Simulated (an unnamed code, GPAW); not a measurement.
# Optical response of TeAs2S2 (model structure)

Wanted: where TeAs2S2 (model structure) starts to absorb, how strongly, and its refractive index. The cell was made here by substitution or stacking, whether or not such a phase is known. It was built so: All Bi replaced by As and Se replaced by S in the R-3m structure of Bi2TeSe2. The cell is first relaxed with the unnamed code.

Program: GPAW 26.7.0. Level of theory: DFT, PBE, plane-wave PAW (GPAW data sets), scalar-relativistic, RPA, optical limit. Results are calculated unless marked as measured.

## Step 1: The starting structure

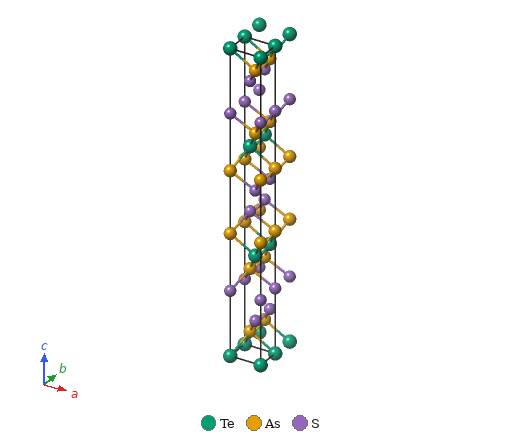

The starting structure, seen slightly off an axis (tellurium teal, arsenic orange, sulfur purple). 1×2×1 cells are drawn. This picture shows the conventional cell, with its axes. Bonds to atoms that aren't drawn are left out. Some periodic images of atoms are drawn too.

## Step 2: Relaxation

Spectra hang on bond lengths, so the cell is first brought to its minimum.

This step: DFT, PBE, plane-wave PAW, default files, scalar-relativistic, relaxation (unnamed code).

Contents of input.yaml:

```yaml
crystal:
  lattice:
    - [1.8457332324, 1.0656345786, 8.57106212]
    - [-1.8457332324, 1.0656345786, 8.57106212]
    - [0.0, -2.1312691572, 8.57106212]
  atoms:
    - { symbol: Te, position: [0.0, 0.0, 0.0] }
    - { symbol: As, position: [0.60194, 0.60194, 0.60194] }
    - { symbol: As, position: [0.39806, 0.39806, 0.39806] }
    - { symbol: S, position: [0.7884, 0.7884, 0.7884] }
    - { symbol: S, position: [0.2116, 0.2116, 0.2116] }
kpoints:
  mp_grid: { grid: [7, 7, 7] }
scf:
  occupations: { method: fermi_dirac, width: 0.05 }
hamiltonian:
  xc: pbe
output:
  forces: true
  stress: true
relax:
  f_tol: 0.02
  max_steps: 50
  cell: {}
```

Started as:

```console
dft run input.yaml --threads 1 --pin off --max-ram 4096MiB --backend cpu --events-out ev --progress --plain --runs-dir out
```

Numbers of over 12 decimals in the logs are rounded to 6 here.

The program printed:

```text
basis.fft_grid_basis auto: the FFT boxes are laid along the combinations [[1, 0, -1], [0, 1, -1], [0, 0, 1]] of the cell's own vectors, 3.691, 3.691 and 8.832 Å long. The dense box has 25×25×60 points. Along the cell's own vectors, as sized, it would have 60×60×60, 5.76 times as many. Of the 12 symmetry operations that the crystal satisfies within crystal.symmetry.tolerance (time reversal apart; of a slab, those that [...]
Engine: dft, aarch64-unknown-linux-gnu
Pseudopotentials: kind: paw
Pseudopotential: Te, paw, valence charge 16, recommended cutoff 420 eV (normal), Te.paw
Pseudopotential: As, paw, valence charge 15, recommended cutoff 420 eV (normal), As.paw
Pseudopotential: S, paw, valence charge 6, recommended cutoff 420 eV (normal), S.paw
Functional definition: PBE
  parameter kappa = 0.804
  parameter beta = 0.066725
  exchange = pbe_x(kappa = kappa, mu = beta*pi^2/3)
  correlation = pbe_c(beta = beta)
Crystal: 5 atoms, lattice volume = 101.149 Å³
Basis set: ecut = 420 eV, 1967 PW (Γ), FFT grids on a1−a3, a2−a3, a3, exchange–correlation on 50×50×120 points (8 copies of the dense FFT grid, shifted against one another)
Bands: 35, of which v1, the nominal top of the filled ones, is band 29 counted from 1 (28 counted from 0)
Symmetry: 12 space group operations
Space group: R-3m (ITA 166), of the structure as read, at distance tolerance 4.7e-5 Å
k-points: 44 of 343
Non-local potential: Te, projectors of the file, l = 0: 2, l = 1: 2, l = 2: 2, l = 3: 2
Non-local potential: As, projectors of the file, l = 0: 2, l = 1: 2, l = 2: 3, l = 3: 1
Non-local potential: S, projectors of the file, l = 0: 2, l = 1: 2, l = 2: 2
PAW form: soft (Blöchl's): semilocal exchange-correlation on the pseudo side does not see the compensation charge
PAW one-centre angular grid: Te, 590 points (default); XC on 64 Gauss nodes
PAW one-centre angular grid: As, 590 points (default); XC on 64 Gauss nodes
PAW one-centre angular grid: S, 110 points (default); XC on 64 Gauss nodes
Initial density: superposition of atomic densities (neutral atoms: chi_scale 0, normalization atom), corrected by the library's trained network
Initial wavefunctions: pseudopotential atomic-orbital guess
Functional: x = pbe(κ = 0.804, μ = 0.219515), c = pbe(β = 0.066725)
SCF iter   1: F=—  HF=-18495.105296 eV  |F-HF|=—  |Δ(HF+E_count)|=         —  Δρ=3.15e-3  dr2=5.30e-2  ethr=1.77e-3  ⟨swp⟩=7.0  Hψ=6536  notcnv=0
preconditioner: auto → Kerker (q_TF=auto, 2.487 Å⁻¹)  [metal: Δε(μ)=0.088 eV  Ē_g=9.303 eV  σ=0.050 eV  W_gap=0.41  n_scr=30 (ndim 8)  ℏωp=19.5 eV  f_vac=0.008  D(μ)=0.21/eV (n_scr^D=0)]
SCF iter   2: F=—  HF=-18495.101371 eV  |F-HF|=—  |Δ(HF+E_count)|=   3.92e-3  Δρ=1.79e-3  dr2=1.91e-2  ethr=9.14e-5  ⟨swp⟩=1.6  Hψ=1937  notcnv=0
SCF iter   3: F=—  HF=-18495.099918 eV  |F-HF|=—  |Δ(HF+E_count)|=   1.45e-3  Δρ=4.23e-4  dr2=8.87e-4  ethr=3.30e-5  ⟨swp⟩=1.8  Hψ=1602  notcnv=0
SCF iter   4: F=—  HF=-18495.099723 eV  |F-HF|=—  |Δ(HF+E_count)|=   1.95e-4  Δρ=2.23e-4  dr2=3.17e-4  ethr=1.53e-6  ⟨swp⟩=2.6  Hψ=2685  notcnv=0
SCF iter   5: F=—  HF=-18495.099675 eV  |F-HF|=—  |Δ(HF+E_count)|=   4.82e-5  Δρ=1.05e-4  dr2=1.80e-5  ethr=5.47e-7  ⟨swp⟩=2.0  Hψ=2778  notcnv=0
SCF iter   6: F=—  HF=-18495.099754 eV  |F-HF|=—  |Δ(HF+E_count)|=   7.86e-5  Δρ=5.91e-5  dr2=5.02e-6  ethr=3.10e-8  ⟨swp⟩=2.0  Hψ=2604  notcnv=0
SCF iter   7: F=—  HF=-18495.099753 eV  |F-HF|=—  |Δ(HF+E_count)|=   3.56e-7  Δρ=1.65e-5  dr2=1.05e-6  ethr=8.65e-9  ⟨swp⟩=2.0  Hψ=2797  notcnv=0
SCF iter   8: F=—  HF=-18495.099754 eV  |F-HF|=—  |Δ(HF+E_count)|=   1.30e-7  Δρ=5.90e-6  dr2=1.04e-7  ethr=1.80e-9  ⟨swp⟩=3.0  Hψ=2712  notcnv=0
SCF iter   9: F=-18495.099754 eV  HF=-18495.099754 eV  |F-HF|=2.91e-9  |Δ(HF+E_count)|=   3.02e-8  Δρ=1.78e-6  dr2=8.10e-9  ethr=1.72e-10  ⟨swp⟩=4.0  Hψ=4892  notcnv=0
SCF 1 converged in 9 iterations: F = -18495.099754 eV  dr2 = 8.10e-9
  greatest PAW one-centre occupation: 1.000 electrons in one spin orbital (limit 2), on the As atom at site 2 (counted from 0), in its partial waves of l = 2
relax step   1: F+E_penalty+E_count = -18495.09975359 eV  Δ(F+E_penalty+E_count) = +0.000e0 eV  max|allowed force component| = 2.885e0 eV/Å  Δτ_max = 0.0000 Å  P = +11.047 GPa  Ω = 101.149 Å³  (9 SCF iters, dr2 threshold 1.00e-7 eV, accepted)
Crystal: 5 atoms, lattice volume = 110.621 Å³
Basis set: ecut = 420 eV, 2171 PW (Γ), FFT grids on a1−a3, a2−a3, a3, exchange–correlation on 50×50×120 points (8 copies of the dense FFT grid, shifted against one another)
Initial density: handed on by an earlier stage of this run
Initial wavefunctions: those handed on with the density
iter 1 solved again at ethr=3.23e-4 eV; its pass at ethr=3.10e-3 eV (dr2=1.87e-1 eV) is discarded
SCF iter   1: F=—  HF=-18496.093793 eV  |F-HF|=—  |Δ(HF+E_count)|=         —  Δρ=8.54e-3  dr2=1.94e-1  ethr=3.23e-4  ⟨swp⟩=1.0  Hψ=8135  notcnv=0
preconditioner: auto → Resta (q_TF=auto, 2.450 Å⁻¹)  ε∞=5.4  [insulator: Δε(μ)=0.677 eV  Ē_g=8.869 eV  σ=0.050 eV  W_gap=1.00  n_scr=30 (ndim 8)  ℏωp=18.7 eV  f_vac=0.011  D(μ)=0.00/eV (n_scr^D=0)  ε∞_Penn≈5.4]
SCF iter   2: F=—  HF=-18496.061060 eV  |F-HF|=—  |Δ(HF+E_count)|=   3.27e-2  Δρ=4.52e-3  dr2=3.23e-2  ethr=3.23e-4  ⟨swp⟩=2.8  Hψ=2026  notcnv=0  defer=2
SCF iter   3: F=—  HF=-18496.057925 eV  |F-HF|=—  |Δ(HF+E_count)|=   3.13e-3  Δρ=1.53e-3  dr2=5.93e-3  ethr=5.58e-5  ⟨swp⟩=2.1  Hψ=2029  notcnv=0  defer=2
SCF iter   4: F=—  HF=-18496.057955 eV  |F-HF|=—  |Δ(HF+E_count)|=   2.99e-5  Δρ=7.40e-4  dr2=9.76e-4  ethr=1.02e-5  ⟨swp⟩=2.6  Hψ=2300  notcnv=0  defer=2
SCF iter   5: F=—  HF=-18496.058110 eV  |F-HF|=—  |Δ(HF+E_count)|=   1.55e-4  Δρ=1.84e-4  dr2=6.39e-5  ethr=1.68e-6  ⟨swp⟩=2.1  Hψ=1888  notcnv=0  defer=2
SCF iter   6: F=—  HF=-18496.058092 eV  |F-HF|=—  |Δ(HF+E_count)|=   1.75e-5  Δρ=5.88e-5  dr2=3.46e-6  ethr=1.10e-7  ⟨swp⟩=2.0  Hψ=2813  notcnv=0  defer=2
SCF iter   7: F=—  HF=-18496.058095 eV  |F-HF|=—  |Δ(HF+E_count)|=   3.40e-6  Δρ=1.80e-5  dr2=4.74e-7  ethr=8.62e-10  ⟨swp⟩=5.0  Hψ=6000  notcnv=0
SCF iter   8: F=-18496.058096 eV  HF=-18496.058096 eV  |F-HF|=6.42e-8  |Δ(HF+E_count)|=   1.45e-7  Δρ=7.17e-6  dr2=6.76e-8  ethr=8.18e-10  ⟨swp⟩=4.0  Hψ=5544  notcnv=0
SCF 2 converged in 8 iterations: F = -18496.058096 eV  dr2 = 6.76e-8
relax step   2: F+E_penalty+E_count = -18496.05809562 eV  Δ(F+E_penalty+E_count) = -9.583e-1 eV  max|allowed force component| = 1.319e-1 eV/Å  Δτ_max = 0.1960 Å  P = +2.611 GPa  Ω = 110.621 Å³  energy of the carried Pulay correction = -1.281e-3 eV  (8 SCF iters, dr2 threshold 5.00e-7 eV, accepted)
Crystal: 5 atoms, lattice volume = 117.650 Å³
[...]
SCF 3 converged in 7 iterations: F = -18496.132656 eV  dr2 = 4.73e-7
relax step   3: F+E_penalty+E_count = -18496.13265634 eV  Δ(F+E_penalty+E_count) = -7.456e-2 eV  max|allowed force component| = 8.000e-2 eV/Å  Δτ_max = 0.1103 Å  P = +0.204 GPa  Ω = 117.650 Å³  energy of the carried Pulay correction = -2.161e-3 eV  (7 SCF iters, dr2 threshold 5.00e-7 eV, accepted)
[... from here on, the SCF cycles and remarks between the steps are left out ...]
relax step   4: F+E_penalty+E_count = -18496.14920578 eV  Δ(F+E_penalty+E_count) = -1.655e-2 eV  max|allowed force component| = 9.194e-2 eV/Å  Δτ_max = 0.0376 Å  P = -0.075 GPa  Ω = 119.585 Å³  energy of the carried Pulay correction = -2.393e-3 eV  (7 SCF iters, dr2 threshold 5.00e-7 eV, accepted)
relax step   5: F+E_penalty+E_count = -18496.15508548 eV  Δ(F+E_penalty+E_count) = -5.880e-3 eV  max|allowed force component| = 5.763e-2 eV/Å  Δτ_max = 0.0613 Å  P = +0.046 GPa  Ω = 121.504 Å³  energy of the carried Pulay correction = -2.620e-3 eV  (7 SCF iters, dr2 threshold 5.00e-7 eV, accepted)
relax step   6: F+E_penalty+E_count = -18496.15561072 eV  Δ(F+E_penalty+E_count) = -5.252e-4 eV  max|allowed force component| = 3.469e-2 eV/Å  Δτ_max = 0.0191 Å  P = -0.079 GPa  Ω = 122.333 Å³  energy of the carried Pulay correction = -2.716e-3 eV  (6 SCF iters, dr2 threshold 2.08e-7 eV, accepted)
relax step   7: F+E_penalty+E_count = -18496.15578612 eV  Δ(F+E_penalty+E_count) = -1.754e-4 eV  max|allowed force component| = 1.533e-3 eV/Å  Δτ_max = 0.0038 Å  P = +0.009 GPa  Ω = 122.334 Å³  energy of the carried Pulay correction = -2.717e-3 eV  (5 SCF iters, dr2 threshold 7.52e-8 eV, accepted)
relax step   8: F+E_penalty+E_count = -18496.16532549 eV  Δ(F+E_penalty+E_count) = -9.539e-3 eV  max|allowed force component| = 1.058e-3 eV/Å  Δτ_max = 0.0000 Å  P = +0.143 GPa  Ω = 122.334 Å³  stress off target by 3.22e-1 GPa  SCF on the basis re-selected at this cell (its energy is not comparable with the rows above)  (7 SCF iters)
relax step   9: F+E_penalty+E_count = -18496.16791931 eV  Δ(F+E_penalty+E_count) = -2.594e-3 eV  max|allowed force component| = 8.611e-3 eV/Å  Δτ_max = 0.0384 Å  P = -0.002 GPa  Ω = 124.213 Å³  energy of the carried Pulay correction = -1.994e-4 eV  (7 SCF iters, dr2 threshold 2.59e-7 eV, accepted)
relax step  10: F+E_penalty+E_count = -18496.16863219 eV  Δ(F+E_penalty+E_count) = -7.129e-4 eV  max|allowed force component| = 6.546e-3 eV/Å  Δτ_max = 0.0165 Å  P = +0.012 GPa  Ω = 124.878 Å³  energy of the carried Pulay correction = -2.755e-4 eV  (7 SCF iters, dr2 threshold 2.44e-8 eV, accepted)
relax step  11: F+E_penalty+E_count = -18496.16960064 eV  Δ(F+E_penalty+E_count) = -9.685e-4 eV  max|allowed force component| = 4.019e-3 eV/Å  Δτ_max = 0.0550 Å  P = +0.043 GPa  Ω = 127.216 Å³  energy of the carried Pulay correction = -5.677e-4 eV  (8 SCF iters, dr2 threshold 1.37e-8 eV, accepted)
relax step  12: F+E_penalty+E_count = -18496.16960427 eV  Δ(F+E_penalty+E_count) = -3.628e-6 eV  max|allowed force component| = 2.845e-3 eV/Å  Δτ_max = 0.0163 Å  P = +0.010 GPa  Ω = 128.030 Å³  energy of the carried Pulay correction = -6.788e-4 eV  (7 SCF iters, dr2 threshold 1.13e-8 eV, accepted)
relax step  13: F+E_penalty+E_count = -18496.16955810 eV  Δ(F+E_penalty+E_count) = +4.617e-5 eV  max|allowed force component| = 3.589e-3 eV/Å  Δτ_max = 0.0084 Å  P = +0.004 GPa  Ω = 128.418 Å³  energy of the carried Pulay correction = -7.335e-4 eV  (9 SCF iters, accepted)
iter 1 solved again at ethr=1.22e-7 eV; its pass at ethr=3.10e-3 eV (dr2=7.09e-5 eV) is discarded
SCF iter   1: F=—  HF=-18496.169361 eV  |F-HF|=—  |Δ(HF+E_count)|=         —  Δρ=1.56e-4  dr2=9.20e-7  ethr=1.22e-7  ⟨swp⟩=3.3  Hψ=10567  notcnv=0
preconditioner: auto → Resta (q_TF=auto, 2.390 Å⁻¹)  ε∞=5.0  [insulator: Δε(μ)=0.869 eV  Ē_g=8.637 eV  σ=0.050 eV  W_gap=1.00  n_scr=36 (ndim 8)  ℏωp=17.3 eV  f_vac=0.129  D(μ)=0.00/eV (n_scr^D=0)  ε∞_Penn≈5.0]
SCF iter   2: F=—  HF=-18496.170049 eV  |F-HF|=—  |Δ(HF+E_count)|=   6.89e-4  Δρ=7.92e-5  dr2=2.82e-7  ethr=1.59e-9  ⟨swp⟩=2.1  Hψ=2821  notcnv=0
SCF iter   3: F=—  HF=-18496.170259 eV  |F-HF|=—  |Δ(HF+E_count)|=   2.09e-4  Δρ=1.72e-5  dr2=3.51e-8  ethr=4.86e-10  ⟨swp⟩=2.0  Hψ=2147  notcnv=0
SCF iter   4: F=—  HF=-18496.170268 eV  |F-HF|=—  |Δ(HF+E_count)|=   9.67e-6  Δρ=2.45e-6  dr2=7.64e-9  ethr=6.05e-11  ⟨swp⟩=2.0  Hψ=2684  notcnv=0
SCF iter   5: F=—  HF=-18496.170269 eV  |F-HF|=—  |Δ(HF+E_count)|=   1.03e-7  Δρ=7.10e-7  dr2=6.37e-10  ethr=1.32e-11  ⟨swp⟩=2.0  Hψ=1817  notcnv=0
SCF iter   6: F=—  HF=-18496.170269 eV  |F-HF|=—  |Δ(HF+E_count)|=   4.55e-9  Δρ=2.87e-7  dr2=5.09e-11  ethr=1.10e-12  ⟨swp⟩=2.2  Hψ=1943  notcnv=0
SCF iter   7: F=-18496.170269 eV  HF=-18496.170269 eV  |F-HF|=1.46e-11  |Δ(HF+E_count)|=   1.90e-9  Δρ=3.62e-8  dr2=6.15e-12  ethr=1.00e-12  ⟨swp⟩=4.0  Hψ=4880  notcnv=0
SCF 14 converged in 7 iterations: F = -18496.170269 eV  dr2 = 6.15e-12
relax step  14: F+E_penalty+E_count = -18496.17026856 eV  Δ(F+E_penalty+E_count) = -7.105e-4 eV  max|allowed force component| = 3.537e-3 eV/Å  Δτ_max = 0.0000 Å  P = -0.000 GPa  Ω = 128.418 Å³  stress off target by 1.79e-2 GPa  SCF on the basis re-selected at this cell (its energy is not comparable with the rows above)  (7 SCF iters)
basis re-selected at this cell: Δ(F+E_penalty+E_count) = -7.105e-4 eV, ΔP = -0.004 GPa vs the last step (what re-selecting the basis moved, of the pressure what is left beyond the Pulay correction that the steps carried, after the strain that the cell walked since its last selection, with what the two solves' SCF thresholds leave and, on support functions, any second-order correction that the steps lacked; it is no m [...]
SCF converged after 7 iterations
Free energy (F): -18496.170269 eV
Harris-Foulkes:  -18496.170269 eV  (|F-HF|=1.46e-11)
Internal energy: -18496.170241 eV  (E = F + TS)
E sigma→0 (E₀):  -18496.170255 eV
Entropy (-TS):   -0.000028 eV (-0.006 meV/atom)
Fermi energy:    7.183558 eV
--- Per-component energies (eV) ---
  E_band       = -855.446957
  E_kinetic    = 592.561919
  E_local      = -8087.465990  (includes V_loc(G=0)·N_el)
  E_nonlocal   = -1594.108175
  E_hartree    = 4294.892936
  E_xc         = -474.834989
  E_vxc        = -434.390695  (∫ρ·V_xc dr)
  E_paw        = -9530.618254  (= ΣΔE_a)
  E_vpaw       = 78.170109  (= ΣTr[D̂ρ^β])
  E_aug_tail   = -0.000179  (compensation charges beyond the density's cutoff)
  E_ewald      = -3696.597510
  E_smearing   = -0.000028  (= −TS)
  E_closure    = -0.000000  (closes the sum)
  Σ components = -18496.170269   (vs F -18496.170269, Δ=0.00e0)
--- Forces (eV/Å), atoms counted from 1 ---
  atom   1  Te     0.00000000     0.00000000    -0.00000000
  atom   2  As     0.00000000    -0.00000000    -0.00353661
  atom   3  As     0.00000000     0.00000000     0.00353661
  atom   4  S      0.00000000    -0.00000000    -0.00008357
  atom   5  S      0.00000000     0.00000000     0.00008357
  max |Σ_I F_I| component: 4.61e-19 eV/Å
--- Stress (GPa, compression-positive) ---
       -0.009513       0.000000      -0.000000
        0.000000      -0.009513       0.000000
       -0.000000       0.000000       0.017908
  P = ⅓ Tr σ = -0.0004 GPa (-0.004 kbar)
--- Relaxed structure (12 steps of the walk, 12 accepted, 2 SCFs on fresh bases) ---
  F+E_penalty+E_count = -18496.17026856 eV   max|allowed force component| = 3.537e-3 eV/Å   (the final SCF, on the basis selected at the relaxed cell)
  cell:  # Å, volume = 128.4177 Å³
    - [1.897686, 1.095630, 10.294028]
    - [-1.897686, 1.095630, 10.294028]
    - [0, -2.191259, 10.294028]
  atoms:
    - { symbol: Te, position: [3.2045567575817974e-19, 3.204556757581808e-19, 3.2045567575818124e-19] }
    - { symbol: As, position: [0.602231, 0.602231, 0.602231] }
    - { symbol: As, position: [0.397769, 0.397769, 0.397769] }
    - { symbol: S, position: [0.772924, 0.772924, 0.772924] }
    - { symbol: S, position: [0.227076, 0.227076, 0.227076] }
```

Wall time 1.8 min (1 thread of Arm Neoverse V2, shared host); peak memory 0.48 GiB.

Relaxation path:

```tsv
step	energy less that of the first step (eV)	largest force component (eV/Å)	pressure (GPa)	volume (Å³)
1	0.0000	2.8851	11.05	101.15
2	-0.9583	0.1319	2.61	110.62
3	-1.0329	0.0800	0.20	117.65
4	-1.0495	0.0919	-0.07	119.58
5	-1.0553	0.0576	0.05	121.50
6	-1.0559	0.0347	-0.08	122.33
7	-1.0560	0.0015	0.01	122.33
8*	-1.0656	0.0011	0.14	122.33
9	-1.0682	0.0086	0.00	124.21
10	-1.0689	0.0065	0.01	124.88
11	-1.0698	0.0040	0.04	127.22
12	-1.0698	0.0028	0.01	128.03
13	-1.0698	0.0036	0.00	128.42
14*	-1.0705	0.0035	0.00	128.42
```

Relaxation steps marked * repeat the geometry before them on a plane-wave basis chosen anew for their cell, so energy and pressure can jump there.

The run keeps the 12 symmetry operations that it works with, so distortions that break them were not tested.

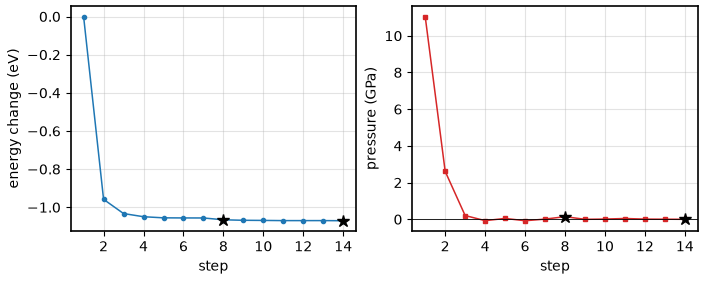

Energy and pressure along the relaxation. Stars mark steps on a basis chosen anew.

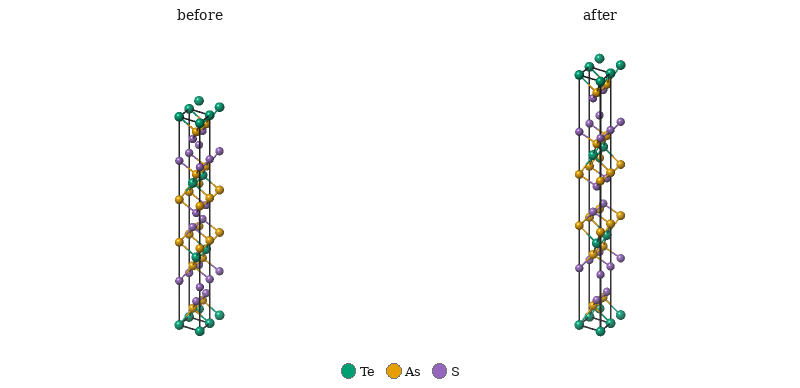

The structure before and after the relaxation, drawn at the same scale. Bonds to atoms that aren't drawn are left out.

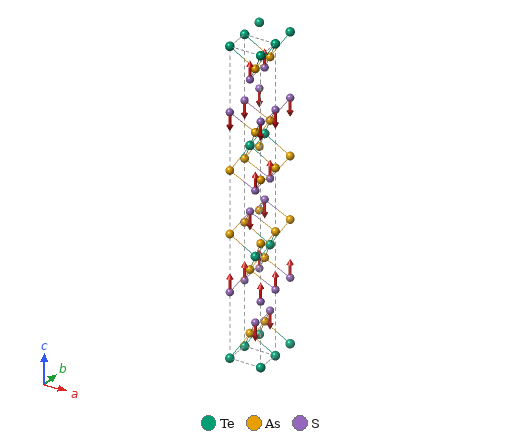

Displacements in the relaxation, exaggerated, measured against the changing cell; the longest in the cell stands for 0.48 Å. Bonds to atoms that aren't drawn are left out. 1×2×1 conventional cells are drawn. Some periodic images of atoms are drawn too.

```tsv
cell as run	before	after	change
a (Å)	8.832	10.525	+19.2 %
b (Å)	8.832	10.525	+19.2 %
c (Å)	8.832	10.525	+19.2 %
α (°)	24.13	20.78	-13.9 %
β (°)	24.13	20.78	-13.9 %
γ (°)	24.13	20.78	-13.9 %
volume (Å³/atom)	20.23	25.68	+27.0 %
```

The atoms that moved most (Å, as changes of fractional coordinates times the final cell):

```tsv
atom	dx	dy	dz	length
S4	0.000	0.000	-0.478	0.478
S5	0.000	0.000	0.478	0.478
As3	0.000	0.000	-0.009	0.009
As2	0.000	0.000	0.009	0.009
```

The relaxed structure:

```
Te As S
1.0
     1.89769    1.09563   10.29403
    -1.89769    1.09563   10.29403
     0.00000   -2.19126   10.29403
Te As S
1 2 2
Cartesian
  0.0000 0.0000 0.0000
  0.0000 0.0000 18.5982
  0.0000 0.0000 12.2839
  0.0000 0.0000 23.8695
  0.0000 0.0000 7.0126
```

The relaxation ends with a largest force component of 0.0035 eV/Å and a pressure of 0.00 GPa.

(Part 1 of 2 ends here.)

[Machine, clock and banner lines and Python warnings are left out of the logs.]

[Logs are printed without paths, hosts, clocks, repeated set-up lines and the standing remarks that a program may print on its own settings, such as how far it seeks lower states.]

[Hosts, paths, dates, database ids (printed as entryN), source tags and the programs' standing remarks are cut or masked in the printed files.]
